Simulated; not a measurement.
# Phonon dispersion of TlBi₂

TlBi₂ in the hexagonal space group P6/mmm, with a = 5.636 Å and c = 3.338 Å. Frequencies computed with PBEsol by density-functional perturbation theory on 2 × 2 × 4 wavevectors (a plane-wave cutoff of 789 eV and 6 × 6 × 8 k-points).

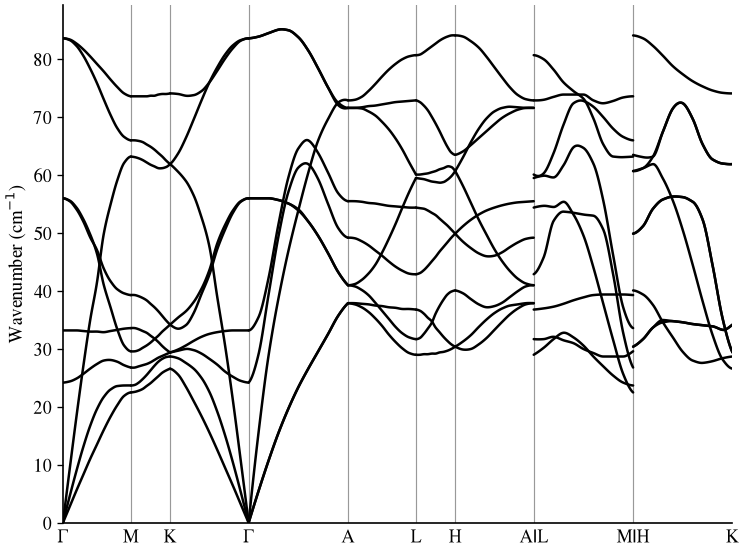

With three atoms in the primitive cell there are nine branches, three of them acoustic. The top of the dispersion is 85.1 cm⁻¹, reached between Γ and A, about 30 % of the way from Γ. The zero-point energy comes to 9.6 meV per atom.

| point | frequencies (cm⁻¹) |
| --- | --- |
| Γ | 0.0 (3×), 24.2, 33.2, 56.0 (2×), 83.6 (2×) |
| M | 22.5, 23.7, 26.8, 29.6, 33.6, 39.3, 63.2, 66.0, 73.6 |
| K | 26.6, 28.7, 29.4 (2×), 34.2 (2×), 61.9 (2×), 74.1 |
| A | 37.9 (2×), 41.0 (2×), 49.2, 55.5, 71.6 (2×), 72.9 |
| L | 29.0, 31.7, 36.8, 42.9, 54.4, 59.5, 60.1, 72.9, 80.7 |
| H | 30.4 (2×), 40.1, 49.9 (2×), 60.7 (2×), 63.5, 84.1 |

The run (DFPT phonons and electron-phonon coupling, PBEsol, TlBi2, 3 atoms, k-mesh 6×6×8, cutoff 789.1 eV, q-mesh 2×2×4) took 5.4 min on 16 threads of Arm Neoverse V2, shared host.
